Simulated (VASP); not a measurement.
# Y3B: a set of VASP runs

Aim: see what Y3B gives as the level of theory, the job and the settings change. The steps: relaxation of the start cell, second relaxation, reference run, volume scan with BLYP, fit for BLYP, full relaxation (optB88-vdW, through ASE), a single point (PW91 + D4, through ASE), changed input, relaxing cell and atoms (PBE, cell compressed, through ASE) and ionic relaxation at fixed cell (LDA, atoms displaced, through ASE). The cell is invented: it takes the structure of a Materials Project entry for GdY3 (space group 221 there), with some of its atoms replaced by other elements, volume scaled by an estimate. It may not be a known or stable phase.

Calculated with VASP 6.6.1; PBE; plane waves and PAW (Y_sv, B), in the first sound run; inputs show where later runs differ.

## Step 1: Set-up

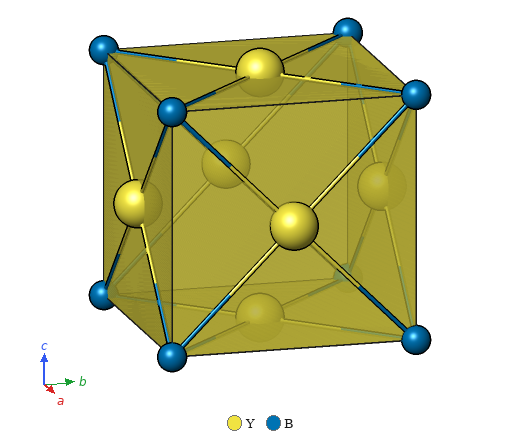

Start, viewed slightly off an axis; yttrium yellow, boron blue. Some periodic images of atoms are drawn too.

As a file:

```
Y B
1.0
     4.71163    0.00000    0.00000
     0.00000    4.71163    0.00000
     0.00000    0.00000    4.71163
Y B
3 1
Direct
  0.50000 0.00000 0.50000
  0.00000 0.50000 0.50000
  0.50000 0.50000 0.00000
  0.00000 0.00000 0.00000
```

## Step 2: Relaxation of the start cell

Properties are meant for the cell that this level of theory prefers, so cell and atoms are relaxed first (ISIF = 3) until forces and stress are small; EDIFFG sets the threshold. PBE, the usual starting point, adds the gradient of the density.

File INCAR:

```
SYSTEM = Y3B
PREC = Accurate
ENCUT = 420
EDIFF = 1E-06
NELM = 100
ISMEAR = -1
SIGMA = 0.05
LREAL = .FALSE.
ALGO = Normal
GGA = PE
NBANDS = 24
LORBIT = 11
LWAVE = .FALSE.
LCHARG = .FALSE.
KPAR = 2
IBRION = 2
NSW = 60
ISIF = 3
EDIFFG = -0.01
```

File POSCAR:

```
Y3B
1.0
    4.7116320000      0.0000000000      0.0000000000
    0.0000000000      4.7116320000      0.0000000000
    0.0000000000      0.0000000000      4.7116320000
Y B
3 1
Direct
    0.5000000000      0.0000000000      0.5000000000
    0.0000000000      0.5000000000      0.5000000000
    0.5000000000      0.5000000000      0.0000000000
    0.0000000000      0.0000000000      0.0000000000
```

File KPOINTS:

```
Automatic mesh
0
Gamma
5 5 5
0 0 0
```

Potentials, in the order of the species: Y_sv and B (PBE family, release 64).

Command:

```bash
> mpirun -np 2 vasp_std
```

The program printed:

```text
[banner, memory and clock lines left out]
running    2 mpi-ranks, on    1 nodes
 distrk:  each k-point on    1 cores,    2 groups
 distr:  one band on    1 cores,    1 groups

 POSCAR found type information on POSCAR Y B
 POSCAR found :  2 types and       4 ions
 LDA part: xc-table for (Slater+PW92), standard interpolation
 POSCAR, INCAR and KPOINTS ok, starting setup
 FFT: planning ... GRIDC
 FFT: planning ... GRID_SOFT
 FFT: planning ... GRID
 WAVECAR not read
 entering main loop
       N       E                     dE             d eps       ncg     rms          rms(c)
DAV:   1     0.150510011729E+03    0.15051E+03   -0.16146E+04   480   0.122E+03
DAV:   2    -0.856940346696E+01   -0.15908E+03   -0.15603E+03   544   0.294E+02
DAV:   3    -0.247850433448E+02   -0.16216E+02   -0.15869E+02   904   0.524E+01
DAV:   4    -0.255222805883E+02   -0.73724E+00   -0.73477E+00   640   0.121E+01
DAV:   5    -0.255422155553E+02   -0.19935E-01   -0.19932E-01   768   0.184E+00    0.333E+01
DAV:   6    -0.239334616618E+02    0.16088E+01   -0.11863E+01   592   0.958E+00    0.259E+01
DAV:   7    -0.237912947375E+02    0.14217E+00   -0.17730E+00   680   0.465E+00    0.126E+01
DAV:   8    -0.237976727242E+02   -0.63780E-02   -0.19500E-01   624   0.246E+00    0.119E+00
DAV:   9    -0.237959592201E+02    0.17135E-02   -0.78297E-02   664   0.961E-01    0.707E-01
DAV:  10    -0.237946783849E+02    0.12808E-02   -0.48058E-03   648   0.374E-01    0.311E-01
DAV:  11    -0.237941690287E+02    0.50936E-03   -0.14872E-03   672   0.134E-01    0.223E-01
DAV:  12    -0.237940853408E+02    0.83688E-04   -0.76710E-04   664   0.143E-01    0.476E-02
DAV:  13    -0.237940936270E+02   -0.82862E-05   -0.41030E-05   768   0.295E-02    0.280E-02
DAV:  14    -0.237940901441E+02    0.34829E-05   -0.79258E-06   560   0.112E-02    0.132E-02
DAV:  15    -0.237940891984E+02    0.94567E-06   -0.26250E-06   536   0.575E-03
   1 F= -.23794089E+02 E0= -.23766097E+02  d E =-.237941E+02
 curvature:   0.00 expect dE= 0.000E+00 dE for cont linesearch  0.000E+00
 trial: gam= 0.00000 g(F)=  0.000E+00 g(S)=  0.530E+00 ort = 0.000E+00 (trialstep = 0.100E+01)
 search vector abs. value=  0.530E+00
 bond charge predicted
       N       E                     dE             d eps       ncg     rms          rms(c)
DAV:   1    -0.292794949055E+02   -0.54854E+01   -0.10894E+02   664   0.612E+01    0.171E+01
DAV:   2    -0.248720028096E+02    0.44075E+01   -0.11609E+01   576   0.198E+01    0.746E+00
DAV:   3    -0.237572275089E+02    0.11148E+01   -0.61947E+00   704   0.115E+01    0.356E+00
DAV:   4    -0.239177499724E+02   -0.16052E+00   -0.62604E-01   688   0.286E+00    0.321E+00
DAV:   5    -0.239862702240E+02   -0.68520E-01   -0.64544E-02   768   0.811E-01    0.176E+00
DAV:   6    -0.240584341353E+02   -0.72164E-01   -0.84296E-02   816   0.893E-01    0.675E-01
DAV:   7    -0.240774845354E+02   -0.19050E-01   -0.29487E-02   808   0.648E-01    0.950E-02
DAV:   8    -0.240786724401E+02   -0.11879E-02   -0.35522E-03   800   0.203E-01    0.962E-02
DAV:   9    -0.240788012041E+02   -0.12876E-03   -0.46092E-04   672   0.948E-02    0.260E-02
DAV:  10    -0.240787979810E+02    0.32230E-05   -0.38316E-05   776   0.219E-02    0.645E-03
DAV:  11    -0.240787976321E+02    0.34896E-06   -0.29384E-06   584   0.691E-03
   2 F= -.24078798E+02 E0= -.24061633E+02  d E =-.284708E+00
 trial-energy change:   -0.284708  1 .order   -0.266528   -0.529904   -0.003151
 step:   1.0050(harm=  1.0060)  dis= 0.00000  next Energy=   -24.078805 (dE=-0.285E+00)
 reached required accuracy - stopping structural energy minimisation
```

Elapsed: 8.4 s, on 2 MPI ranks of Intel Xeon 6975P-C (Granite Rapids), shared host; peak memory 0.35 GiB.

Lines that name or quote the potential files are left out of all logs, and their timing lines are given in words.

From OUTCAR (step 2):

```text
ion  position               nearest neighbor table
   1  0.500  0.000  0.500-   2 3.33   3 3.33   3 3.33   2 3.33   3 3.33   3 3.33   2 3.33   2 3.33

  LATTYP: Found a simple cubic cell.
 ALAT       =     4.7116320000

 Subroutine GETGRP returns: Found 48 space group operations
 (whereof 48 operations were pure point group operations)

The static configuration has the point symmetry O_h .

 Found     10 irreducible k-points:

   k-points           NKPTS =     10   k-points in BZ     NKDIM =     10   number of bands    NBANDS=     24

   dimension x,y,z NGX =    32 NGY =   32 NGZ =   32
   dimension x,y,z NGXF=    64 NGYF=   64 NGZF=   64

   ENCUT  =  420.0 eV  30.87 Ry    5.56 a.u.   7.87  7.87  7.87*2*pi/ulx,y,z

   NELECT =      36.0000    total number of electrons

 k-points in reciprocal lattice and weights: Automatic mesh
   0.00000000  0.00000000  0.00000000       0.008
   0.20000000  0.00000000  0.00000000       0.048
   0.40000000  0.00000000  0.00000000       0.048
   0.20000000  0.20000000  0.00000000       0.096
   0.40000000  0.20000000  0.00000000       0.192
   0.40000000  0.40000000  0.00000000       0.096
   0.20000000  0.20000000  0.20000000       0.064
   0.40000000  0.20000000  0.20000000       0.192
   0.40000000  0.40000000  0.20000000       0.192
   0.40000000  0.40000000  0.40000000       0.064

 average (electrostatic) potential at core
       1 -36.4231       2 -36.4231       3 -36.4231       4 -29.0509

 E-fermi :   3.9711

 k-point     1 :       0.0000    0.0000    0.0000
  band No.  band energies     occupation
    ...
     15       2.9649      2.00000
     16       2.9649      2.00000
     17       3.1622      2.00000
     18       3.1622      2.00000
     19       3.1622      2.00000
     20       4.4838      0.00007
     21       4.4838      0.00007
     22       4.4838      0.00007
     23       6.7354      0.00000
     24       7.6817      0.00000

 k-point     2 :       0.2000    0.0000    0.0000
  band No.  band energies     occupation
    ...
     15       2.2801      2.00000
     16       3.1241      2.00000
     17       3.1241      2.00000
     18       3.3073      2.00000
     19       3.4052      1.99998
     20       4.6125      0.00001
     21       4.6125      0.00001
     22       4.6810      0.00000
     23       7.2263      0.00000
     24       7.4660      0.00000

 k-point     3 :       0.4000    0.0000    0.0000
  band No.  band energies     occupation
    ...
     14       0.6975      2.00000
     15       1.9782      2.00000
     16       2.9753      2.00000
     17       2.9753      2.00000
     18       3.6006      1.99879
     19       4.4368      0.00018
     20       5.2990      0.00000
     21       5.2990      0.00000
     22       5.5840      0.00000
     23       6.5102      0.00000
    ...

  Total       -0.0227596     -0.0227596     -0.0227596      0.0000000     -0.0000000      0.0000000
  in kB       -0.4017248     -0.4017248     -0.4017248      0.0000000     -0.0000000      0.0000000
  external PRESSURE =      -0.4017248 kB  Pullay stress =       0.0000000 kB

  energy-cutoff  :      420.00
  volume of cell :       90.77
      direct lattice vectors                 reciprocal lattice vectors
     4.494164221 -0.000000000  0.000000000     0.222510783 -0.000000000  0.000000000
     0.000000000  4.494164221  0.000000000     0.000000000  0.222510783  0.000000000
    -0.000000000 -0.000000000  4.494164221    -0.000000000 -0.000000000  0.222510783

 POSITION                                       TOTAL-FORCE (eV/Angst)
 -----------------------------------------------------------------------------------
      2.24708     -0.00000      2.24708        -0.000000      0.000000      0.000000
     -0.00000      2.24708      2.24708        -0.000000     -0.000000      0.000000
      2.24708      2.24708      0.00000         0.000000      0.000000      0.000000
      0.00000      0.00000      0.00000         0.000000      0.000000      0.000000
 -----------------------------------------------------------------------------------
    total drift:                                0.000000     -0.000000     -0.000000

  FREE ENERGIE OF THE ION-ELECTRON SYSTEM (eV)
  ---------------------------------------------------
  free  energy   TOTEN  =       -24.0787976321 eV

  energy  without entropy=      -24.0444684107  energy(sigma->0) =      -24.06163302

 reached required accuracy - stopping structural energy minimisation

 total charge
# of ion       s       p       d       f       tot
--------------------------------------------------
    1        2.277   6.248   1.187   0.020   9.733
    2        2.277   6.248   1.187   0.020   9.733
    3        2.277   6.248   1.187   0.020   9.733
    4        0.653   0.790   0.000   0.000   1.443
--------------------------------------------------
tot          7.483  19.536   3.561   0.061  30.641

[... 3 further parts left out ...]
```

The k-mesh is coarse for a metal. After so large a change of volume the plane waves of the start cell no longer fit, so the final stress carries a basis-set error. The run keeps the 48 symmetry operations of its start, so it cannot find a distortion of lower symmetry.

The steps of the relaxation:

```
step  energy less that of the first step (eV)  largest force (eV/Å)  pressure (GPa)  volume (Å³)
   1                                   0.0000                0.0000           -5.86       104.60
   2                                  -0.2847                0.0000           -0.04        90.77
```

```
conventional cell, symmetrised  before  after   change
                         a (Å)   4.712  4.494   -4.6 %
                         b (Å)   4.712  4.494   -4.6 %
                         c (Å)   4.712  4.494   -4.6 %
              volume (Å³/atom)   26.15  22.69  -13.2 %
```

Final coordinates:

```xyz
4
Lattice="4.4942 0.0000 0.0000 0.0000 4.4942 0.0000 0.0000 0.0000 4.4942" Properties=species:S:1:pos:R:3 pbc="T T T"
Y     2.2471    0.0000    2.2471
Y     0.0000    2.2471    2.2471
Y     2.2471    2.2471    0.0000
B     0.0000    0.0000    0.0000
```

This step gave:

```yaml
electrons: 36
bands: 24
irreducible_k_points: 10
symmetry_operations: 48
free_energy_toten: -24.08 eV
energy_at_zero_smearing: -24.06 eV
fermi_energy: 3.971 eV
pressure: -0.04017 GPa
metallic: yes
scf_cycles_over_all_ionic_steps: 26
```

It ends with forces that vanish by symmetry and a pressure of -0.04 GPa.

## Step 3: Second relaxation

The basis stayed that of the start cell while the cell moved. A rerun from the cell reached resets it; the error of the finite cutoff stays.

INCAR is that of step 2.

File POSCAR:

```
Y3B
1.0
    4.4941642209      0.0000000000      0.0000000000
    0.0000000000      4.4941642209      0.0000000000
    0.0000000000      0.0000000000      4.4941642209
Y B
3 1
Direct
    0.5000000000      0.0000000000      0.5000000000
    0.0000000000      0.5000000000      0.5000000000
    0.5000000000      0.5000000000      0.0000000000
    0.0000000000      0.0000000000      0.0000000000
```

KPOINTS is that of step 2.

Command:

```bash
> mpirun -np 2 vasp_std
```

The program printed:

```text
[... set-up lines as in an earlier step ...]
 entering main loop
       N       E                     dE             d eps       ncg     rms          rms(c)
DAV:   1     0.153798711813E+03    0.15380E+03   -0.16304E+04   480   0.125E+03
DAV:   2    -0.967922830765E+01   -0.16348E+03   -0.15994E+03   560   0.299E+02
DAV:   3    -0.251084212993E+02   -0.15429E+02   -0.14948E+02   880   0.528E+01
DAV:   4    -0.256454511917E+02   -0.53703E+00   -0.53508E+00   640   0.111E+01
DAV:   5    -0.256577939361E+02   -0.12343E-01   -0.12341E-01   744   0.152E+00    0.381E+01
DAV:   6    -0.241204321314E+02    0.15374E+01   -0.10111E+01   592   0.941E+00    0.283E+01
DAV:   7    -0.240569462196E+02    0.63486E-01   -0.15959E+00   696   0.485E+00    0.115E+01
DAV:   8    -0.240789088714E+02   -0.21963E-01   -0.15181E-01   680   0.199E+00    0.136E+00
DAV:   9    -0.240765832582E+02    0.23256E-02   -0.38450E-02   656   0.964E-01    0.448E-01
DAV:  10    -0.240760790985E+02    0.50416E-03   -0.20594E-03   664   0.269E-01    0.224E-01
DAV:  11    -0.240757659018E+02    0.31320E-03   -0.96640E-04   672   0.108E-01    0.158E-01
DAV:  12    -0.240757451378E+02    0.20764E-04   -0.27402E-04   664   0.104E-01    0.353E-02
DAV:  13    -0.240757479472E+02   -0.28094E-05   -0.16940E-05   744   0.222E-02    0.828E-03
DAV:  14    -0.240757465305E+02    0.14168E-05   -0.99102E-06   528   0.857E-03    0.165E-03
DAV:  15    -0.240757465097E+02    0.20747E-07   -0.28476E-07   416   0.268E-03
   1 F= -.24075747E+02 E0= -.24058579E+02  d E =-.240757E+02
 curvature:   0.00 expect dE= 0.000E+00 dE for cont linesearch  0.000E+00
 trial: gam= 0.00000 g(F)=  0.000E+00 g(S)=  0.222E-04 ort = 0.000E+00 (trialstep = 0.100E+01)
 search vector abs. value=  0.222E-04
 reached required accuracy - stopping structural energy minimisation
```

Run time: 5.2 s. Hardware: 2 MPI ranks; peak memory 0.33 GiB.

From OUTCAR (step 3):

```text
  LATTYP: Found a simple cubic cell.
 ALAT       =     4.4941642209

The static configuration has the point symmetry O_h .

 Found     10 irreducible k-points:

   dimension x,y,z NGX =    30 NGY =   30 NGZ =   30
   dimension x,y,z NGXF=    60 NGYF=   60 NGZF=   60

   ENCUT  =  420.0 eV  30.87 Ry    5.56 a.u.   7.51  7.51  7.51*2*pi/ulx,y,z

   NELECT =      36.0000    total number of electrons

 E-fermi :   3.9711

 k-point     1 :       0.0000    0.0000    0.0000
  band No.  band energies     occupation
    ...
     15       2.9648      2.00000
     16       2.9648      2.00000
     17       3.1622      2.00000
     18       3.1622      2.00000
     19       3.1622      2.00000
     20       4.4840      0.00007
     21       4.4840      0.00007
     22       4.4840      0.00007
     23       6.7354      0.00000
     24       7.6817      0.00000

 k-point     2 :       0.2000    0.0000    0.0000
  band No.  band energies     occupation
    ...
     15       2.2801      2.00000
     16       3.1242      2.00000
     17       3.1242      2.00000
     18       3.3073      2.00000
     19       3.4052      1.99998
     20       4.6126      0.00001
     21       4.6126      0.00001
     22       4.6811      0.00000
     23       7.2263      0.00000
     24       7.4660      0.00000

  Total       -0.0247537     -0.0247537     -0.0247537      0.0000000     -0.0000000     -0.0000000
  in kB       -0.4369214     -0.4369214     -0.4369214      0.0000000     -0.0000000     -0.0000000
  external PRESSURE =      -0.4369214 kB  Pullay stress =       0.0000000 kB

  energy-cutoff  :      420.00
  volume of cell :       90.77
      direct lattice vectors                 reciprocal lattice vectors
     4.494164221  0.000000000  0.000000000     0.222510783  0.000000000  0.000000000
     0.000000000  4.494164221  0.000000000     0.000000000  0.222510783  0.000000000
     0.000000000  0.000000000  4.494164221     0.000000000  0.000000000  0.222510783

 POSITION                                       TOTAL-FORCE (eV/Angst)
 -----------------------------------------------------------------------------------
      2.24708      0.00000      2.24708         0.000000      0.000000      0.000000
      0.00000      2.24708      2.24708         0.000000      0.000000      0.000000
      2.24708      2.24708      0.00000         0.000000      0.000000      0.000000
      0.00000      0.00000      0.00000         0.000000      0.000000      0.000000
 -----------------------------------------------------------------------------------
    total drift:                                0.000000      0.000000     -0.000000

  FREE ENERGIE OF THE ION-ELECTRON SYSTEM (eV)
  ---------------------------------------------------
  free  energy   TOTEN  =       -24.0757465097 eV

  energy  without entropy=      -24.0414117987  energy(sigma->0) =      -24.05857915

 total charge
# of ion       s       p       d       f       tot
--------------------------------------------------
    1        2.277   6.248   1.187   0.020   9.732
    2        2.277   6.248   1.187   0.020   9.732
    3        2.277   6.248   1.187   0.020   9.732
    4        0.653   0.790   0.000   0.000   1.443
--------------------------------------------------
tot          7.483  19.534   3.562   0.061  30.640

[... 4 parts as in an earlier step ...]

[... 6 further parts left out ...]
```

CONTCAR:

```
Y3B
   1.00000000000000
     4.4941642209000001    0.0000000000000000    0.0000000000000000
     0.0000000000000000    4.4941642209000001    0.0000000000000000
     0.0000000000000000    0.0000000000000000    4.4941642209000001
  Y               B
     3     1
Direct
     0.5000000000000000    0.0000000000000000    0.5000000000000000
     0.0000000000000000    0.5000000000000000    0.5000000000000000
     0.5000000000000000    0.5000000000000000    0.0000000000000000
     0.0000000000000000    0.0000000000000000    0.0000000000000000
```

Little changed from the start: no atom moved by 0.005 Å and no cell edge by 0.1 %.

This step gave:

- pressure: -0.04369 GPa
- SCF cycles over all ionic steps: 15

It ends with forces that vanish by symmetry and a pressure of -0.04 GPa. The volume moved by under 0.01 %: the run met its threshold at the first step.

[end of part 1 of 6]

[Lines on the potential files, build, host, timing and source positions are cut from VASP's logs without a mark.]

[Logs are printed without paths, hosts, clocks, repeated set-up lines and the standing remarks that a program may print on its own settings, such as how far it seeks lower states.]

[Hosts, paths, dates, database ids (printed as entryN), source tags and the programs' standing remarks are cut or masked in the printed files.]

[A measured line is paired with the nearest computed mode of its activity, which favours agreement.]

[In band tables of VASP the shares of atoms and orbitals are scaled to a sum of 1 inside the atoms' spheres.]
